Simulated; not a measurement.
# Magnetic order in a calculation of GdAl

GdAl (space group Pm3̄m, No. 221). Collinear spins, PBEsol+U. Red arrows stand for moments up, blue ones for moments down; the arrows' direction in space is only a way to draw them. Other atoms are drawn small. Thin lines mark a cell that repeats in the calculation.

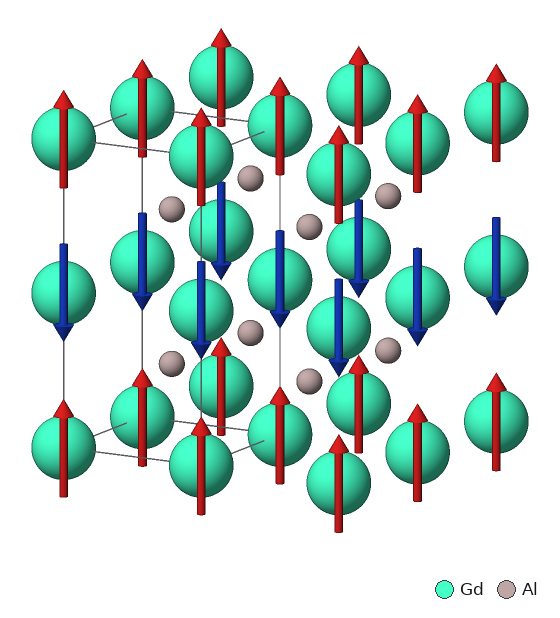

The Gd atoms carry 7.21 μB each, as the program attributes them to the atoms. Counted once each, as many moments point up as down, so the order is antiferromagnetic; the picture shows some atoms more than once. Seen from any one Gd atom, of the 6 Gd at 3.63 Å, 4 are parallel and 2 antiparallel; of the 12 Gd at 5.13 Å, 4 are parallel and 8 antiparallel; all eight Gd at 6.28 Å are antiparallel. One run doesn't tell whether another order has a lower energy.

The run (SCF, PBEsol+U, spin-polarised, GdAl, 4 atoms, k-mesh 12×12×6, cutoff 420 eV) took 17 s on 2 threads of Arm Neoverse V2, shared host.
